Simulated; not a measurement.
# How BaTe absorbs light

BaTe, cubic, space group Fm3̄m (No. 225); a = 6.820 Å. The program computed the response with PBE, from independent transitions between the bands, on a mesh of 10 × 10 × 10 k-points, with Gaussian lines of 0.33 eV full width. The curve follows from the dielectric function.

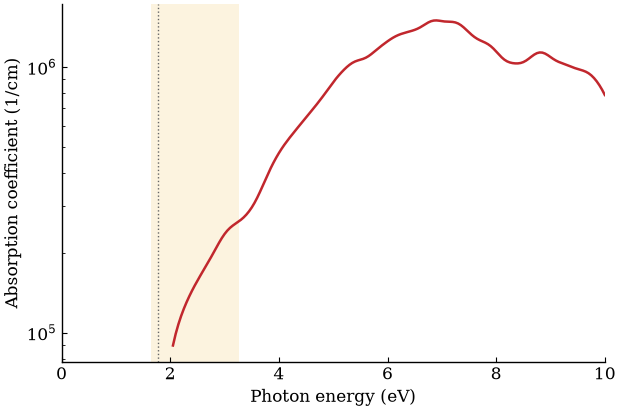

The dotted line marks the smallest vertical gap on the mesh, 1.77 eV. The absorption curve is drawn from 2.0 eV on, since nearer the gap the width of the lines shapes it. At 3.0 eV the coefficient is 240000 per cm, so the intensity falls to 1/e within 42.5 nm. Visible light is shaded.

Small bumps, above all near the onset, can be left over from the k-mesh. The attraction between electron and hole is left out; it would move strength to lower energies. Local fields are left out too. The smallest gap of all, 1.43 eV on the mesh, is indirect; the weak absorption that sets in there needs phonons and is missing here. PBE as a rule gives too small a gap, while the missing spin–orbit coupling, sizeable for Te, as a rule widens it.

The run (SCF and optical response, PBE, BaTe, 2 atoms, k-mesh 6×6×6, cutoff 420 eV, dense mesh 10×10×10) took 8.5 s on 4 threads of Intel Xeon Platinum 8488C (Sapphire Rapids), shared host.
